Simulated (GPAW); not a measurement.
**AgBr (Fm-3m): the Br K absorption edge**

How does the Br K edge of AgBr (Fm-3m) move when the bonds are compressed or stretched?

Method: X-ray absorption from dipole matrix elements to empty bands, plane-wave PAW PBE, in GPAW 26.7.0.

The database entry behind the starting cell differs from later determinations by our own check (about 0.6 % short of the room-temperature cell), so it need not match the best structure at ambient conditions.

## (1) The structure

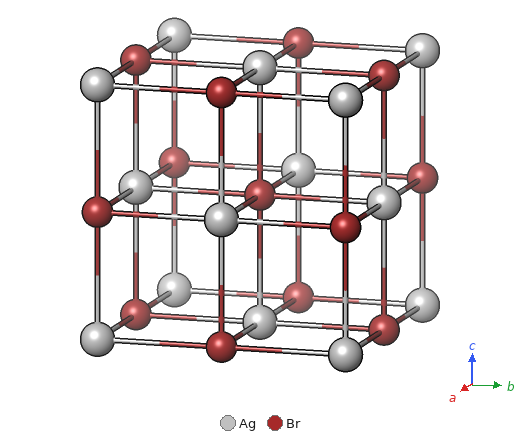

Start, viewed slightly off an axis; silver light grey, bromine red. This picture shows the conventional cell, with its axes. Some periodic images of atoms are drawn too.

## (2) Ground state of the crystal

The ground state comes first: it tells whether the system has a gap, which decides how the excited electron is treated.

scf.py

```python
import numpy as np
from ase import Atoms
from ase.parallel import parprint, paropen
from gpaw import GPAW, PW, FermiDirac, Mixer, MixerDif, setup_paths
from gpaw.test import gen
setup_paths.insert(0, '.')
gen('Br', name='nch1s', xcname='PBE', corehole=(1, 0, 0), write_xml=True)
from gpaw.mpi import world
world.barrier()

atoms = Atoms('AgBr',
    cell=[[0, 2.87015, 2.87015],
     [2.87015, 0, 2.87015],
     [2.87015, 2.87015, 0]],
    scaled_positions=[[0, 0, 0],
     [0.5, 0.5, 0.5]],
    pbc=True)
atoms.calc = calc = GPAW(legacy_gpaw=True, mode=PW(430), xc='PBE', setups={1: 'nch1s'},
    kpts={'size': (8, 8, 8), 'gamma': True}, occupations=FermiDirac(0.05),
    charge=0, mixer=Mixer(0.1, 5, 50), maxiter=150,
    convergence={'density': 0.0001}, txt='scf.txt')
energy = atoms.get_potential_energy() + calc.get_reference_energy()
ef = calc.get_fermi_level()
out = dict(energy=energy, fermi=ef, forces=atoms.get_forces().tolist())
parprint(f'all-electron energy {energy:.4f} eV, Fermi level {ef:.4f} eV')
ev = np.array([[calc.get_eigenvalues(k, s) for k in range(len(calc.get_ibz_k_points()))] for s in range(calc.get_number_of_spins())])
out['homo'], out['lumo'], out['counts'] = ev[ev < ef].max(), ev[ev > ef].min(), sorted(set((ev < ef).sum((0, 2)).tolist()))
out['filled'] = (ev[:, 0] < ef).sum(1).tolist()
import json
with paropen('out.json', 'w') as f:
    json.dump(out, f)
```

On the command line:

```sh
> OMP_NUM_THREADS=1 mpirun -n 2 gpaw python scf.py
```

Numbers of over 12 decimals in the logs are rounded to 6 here.

The program printed:

```text
Input parameters:
  convergence: {density: 0.0001}
  kpts: {gamma: True,
         size: (8, 8, 8)}
  maxiter: 150
  mixer: {backend: pulay,
          beta: 0.1,
          method: separate,
          nmaxold: 5,
          weight: 50}
  mode: {ecut: 430.0,
         name: pw}
  occupations: {fixmagmom: False,
                name: fermi-dirac,
                width: 0.05}
  setups: {1: nch1s}
  xc: PBE

Initialize ...

[... PAW data sets ...]

Reference energy: -215500.074961  # eV

Spin-paired calculation

[... convergence settings ...]
Symmetries present (total): 48
  [... symmetry matrices ...]

512 k-points: 8 x 8 x 8 Monkhorst-Pack grid + [1/16,1/16,1/16]
29 k-points in the irreducible part of the Brillouin zone
       k-points in crystal coordinates                weights
   0:     0.00000000    0.00000000    0.00000000          1/512
   1:     0.12500000    0.12500000    0.00000000          6/512
   2:     0.12500000    0.12500000    0.12500000          8/512
   3:     0.25000000    0.12500000    0.12500000         12/512
   4:     0.25000000    0.25000000    0.00000000          6/512
   5:     0.25000000    0.25000000    0.12500000         24/512
   6:     0.25000000    0.25000000    0.25000000          8/512
   7:     0.37500000    0.25000000   -0.37500000         24/512
   8:     0.37500000    0.25000000    0.12500000         24/512
   9:     0.37500000    0.25000000    0.25000000         24/512
          ...
  28:     0.50000000    0.50000000    0.50000000          4/512

Wave functions: Plane wave expansion
  Cutoff energy: 430.000 eV
  Number of coefficients (min, max): 941, 982
  Pulay-stress correction: 0.000000 eV/Ang^3 (de/decut=0.000000)
  Using FFTW library
  Wavefunction extrapolation:
    Improved wavefunction reuse through dual PAW basis

Occupation numbers: Fermi-Dirac:
  width: 0.0500  # eV

Eigensolver
   Davidson(niter=2)

Densities:
  Coarse grid: 20*20*20 grid
  Fine grid: 40*40*40 grid
  Total Charge: 0.000000

Density mixing:
  Method: separate
  Backend: pulay
  Linear mixing parameter: 0.1
  old densities: 5
  Width of damping distribution: 1.1
  Damping of long wavelength oscillations: 50

[... Hamiltonian set-up ...]
Number of atoms: 2
Number of atomic orbitals: 16
Number of bands in calculation: 16
Number of valence electrons: 24
Bands to converge: occupied

... initialized

Initializing position-dependent things.

Density initialized from atomic densities
Creating initial wave functions:
  16 bands from LCAO basis set

                Br

       Ag

Atomic positions and initial magnetic moments

Positions:
   0 Ag     0.000000    0.000000    0.000000    ( 0.0000,  0.0000,  0.0000)
   1 Br     2.870150    2.870150    2.870150    ( 0.0000,  0.0000,  0.0000)

Unit cell:
           periodic     x           y           z      points  spacing
  1. axis:    yes    0.000000    2.870150    2.870150    20     0.1657
  2. axis:    yes    2.870150    0.000000    2.870150    20     0.1657
  3. axis:    yes    2.870150    2.870150    0.000000    20     0.1657

  Lengths:   4.059005   4.059005   4.059005
  Angles:   60.000000  60.000000  60.000000

Effective grid spacing dv^(1/3) = 0.1808

iter:   1    -5.161856
iter:   2    -5.120372   -2.47  -1.63
iter:   3    -5.065307   -2.34  -1.70
iter:   4    -5.099321   -2.63  -1.94
iter:   5    -5.065131   -2.68  -2.05
iter:   6    -5.062794   -3.05  -2.67
iter:   7    -5.062363c  -4.44  -2.89
iter:   8    -5.062544c  -4.82  -3.46
iter:   9    -5.062361c  -4.89  -3.40
iter:  10    -5.062361c  -6.26  -4.48c
iter:  11    -5.062361c  -8.14c -4.80c

Converged after 11 iterations.

Dipole moment: (-0.000000, 0.000000, 0.000000) |e|*Ang

Energy contributions relative to reference atoms: (reference = -215500.074961)

Kinetic:        +12.328240
Potential:      -11.708666
External:        +0.000000
XC:              -5.709123
Entropy (-ST):   -0.000019
Local:           +0.027198
SIC:             +0.000000
--------------------------
Free energy:     -5.062371
Extrapolated:    -5.062361

Showing only first 2 kpts
 Kpt  Band  Eigenvalues  Occupancy
  0    10      2.21279    2.00000
  0    11      2.21279    2.00000
  0    12      4.82710    0.01249
  0    13     14.09629    0.00000

  1    10      2.30632    2.00000
  1    11      2.45573    2.00000
  1    12      6.01565    0.00000
  1    13     12.95627    0.00000

Fermi level: 4.57361

Gap: 0.654 eV
Transition (v -> c):
  (s=0, k=28, n=11, [0.50, 0.50, 0.50]) -> (s=0, k=0, n=12, [0.00, 0.00, 0.00])
Direct/indirect transitions are different
Direct gap: 2.614 eV
Transition at: (s=0, k=0, n=11, [0.00, 0.00, 0.00])

Forces in eV/Ang:
  0 Ag    0.00000    0.00000    0.00000
  1 Br   -0.00000    0.00000    0.00000
Scalar-relativistic atomic PBE calculation for Br (Bromine, Z=35)
Core hole in 1s state (1s occupation: 2.0)
600 radial gridpoints.
|------------------------------------------------|
|------------------------------------------------|
[... the atom generator's iteration count ...]

Energy contributions:
-------------------------
Kinetic:    +2660.719673
XC:           -92.076357
Potential:  -5174.252914
-------------------------
Total:      -2605.609598

state      eigenvalue         ekin         rmax
-----------------------------------------------
1s^2.0 :  -489.075600   624.441945        0.028
2s^2.0 :   -63.658309   122.285581        0.159
2p^6.0 :   -56.176442   118.783820        0.127
3s^2.0 :    -8.744304    29.230806        0.484
3p^6.0 :    -6.376294    26.535940        0.481
3d^10.0:    -2.451924    21.461596        0.431
4s^2.0 :    -0.739423     4.268004        1.420
4p^5.0 :    -0.288869     2.746496        1.669
-----------------------------------------------
(units: Bohr and Hartree)

Generating PAW setup
Kinetic energy of the core from tauc = 2673.310105
Cutoffs:
rc(s)=2.100
rc(p)=2.100
rc(d)=2.100
rc(vbar)=1.890
rc(comp)=2.100
rc(nct)=2.100

Kinetic energy of the core states: 2638.451183
Charge: 0.0
Core electrons: 28.0
Valence electrons: 7.0
Pseudo-core charge: 0.341532
Shape function alpha=2.268
Pseudo-electron charge 7.967037
state    eigenvalue         norm
--------------------------------
4s(2) :    -0.739423     1.281786
*s    :     0.260577
4p(5) :    -0.288869     1.012387
*p    :     0.711131
*d    :     0.000000
--------------------------------

Diagonalizing with gridspacing h=0.050

state   all-electron     PAW
-------------------------------
4s:      -0.739423    -0.739830
4p:      -0.288869    -0.289260
*d:                    0.042394
*f:                    0.074501
-------------------------------
all-electron energy -215505.1373 eV, Fermi level 4.5736 eV
```

Elapsed: 6.8 s, on 2 MPI ranks of Arm Neoverse V1, shared host; peak memory 0.17 GiB.

The mesh shows a gap of 0.65 eV, so the hole is first treated in a charged cell, without the excited electron.

## (3) Reference energy of the supercell

The photon energy needs a difference of total energies, so the cell and mesh of the coming hole run are first run without a hole.

scf.py, as its differences from that of step 2:

```diff
@@ -10,11 +10,17 @@
 
-atoms = Atoms('AgBr',
-    cell=[[0, 2.87015, 2.87015],
-     [2.87015, 0, 2.87015],
-     [2.87015, 2.87015, 0]],
+atoms = Atoms('Ag4Br4',
+    cell=[[0, -5.7403, 0],
+     [-5.7403, 0, 0],
+     [0, 0, -5.7403]],
     scaled_positions=[[0, 0, 0],
-     [0.5, 0.5, 0.5]],
+     [0.5, 0, 0.5],
+     [0, 0.5, 0.5],
+     [0.5, 0.5, 0],
+     [0.5, 0.5, 0.5],
+     [0, 0.5, 0],
+     [0.5, 0, 0],
+     [0, 0, 0.5]],
     pbc=True)
-atoms.calc = calc = GPAW(legacy_gpaw=True, mode=PW(430), xc='PBE', setups={1: 'nch1s'},
-    kpts={'size': (8, 8, 8), 'gamma': True}, occupations=FermiDirac(0.05),
+atoms.calc = calc = GPAW(legacy_gpaw=True, mode=PW(430), xc='PBE', setups={4: 'nch1s'},
+    kpts={'size': (3, 3, 3), 'gamma': True}, occupations=FermiDirac(0.02),
     charge=0, mixer=Mixer(0.1, 5, 50), maxiter=150,
```

The program printed:

```text
Input parameters:
  convergence: {density: 0.0001}
  kpts: {gamma: True,
         size: (3, 3, 3)}
  maxiter: 150
  mixer: {backend: pulay,
          beta: 0.1,
          method: separate,
          nmaxold: 5,
          weight: 50}
  mode: {ecut: 430.0,
         name: pw}
  occupations: {fixmagmom: False,
                name: fermi-dirac,
                width: 0.02}
  setups: {4: nch1s}
  xc: PBE

Initialize ...

[...]
4s(2) :    -0.739423     1.281786
*s    :     0.260577
4p(5) :    -0.288869     1.012387
*p    :     0.711131
*d    :     0.000000
--------------------------------

Diagonalizing with gridspacing h=0.050

state   all-electron     PAW
-------------------------------
4s:      -0.739423    -0.739830
4p:      -0.288869    -0.289260
*d:                    0.042394
*f:                    0.074501
-------------------------------
all-electron energy -862020.5422 eV, Fermi level 4.3489 eV
[key lines of the parts left out:]
Converged after 11 iterations.
Dipole moment: (0.000000, -0.000000, -0.000000) |e|*Ang
Free energy:    -20.244975
Fermi level: 4.34895
```

Run time: 14 s. Hardware: 2 MPI ranks; peak memory 0.23 GiB.

Reference energy: -862020.542 eV with the cores included.

[end of part 1 of 3]

[Banner, clock and machine lines of the logs are left out without a mark of their own.]

[Logs are printed without paths, hosts, clocks, repeated set-up lines and the standing remarks that a program may print on its own settings, such as how far it seeks lower states.]

[Hosts, paths, dates, database ids (printed as entryN), source tags and the programs' standing remarks are cut or masked in the printed files.]

[Lists of maxima count a maximum above −3 eV only where it reaches 4 % of the highest in the window and stands out from its surroundings by 2 % of it (1.5 % where it reaches 55 %); shoulders and weaker maxima are passed over, and of the rest the first, up to two pre-edge ones and the few strongest are named.]
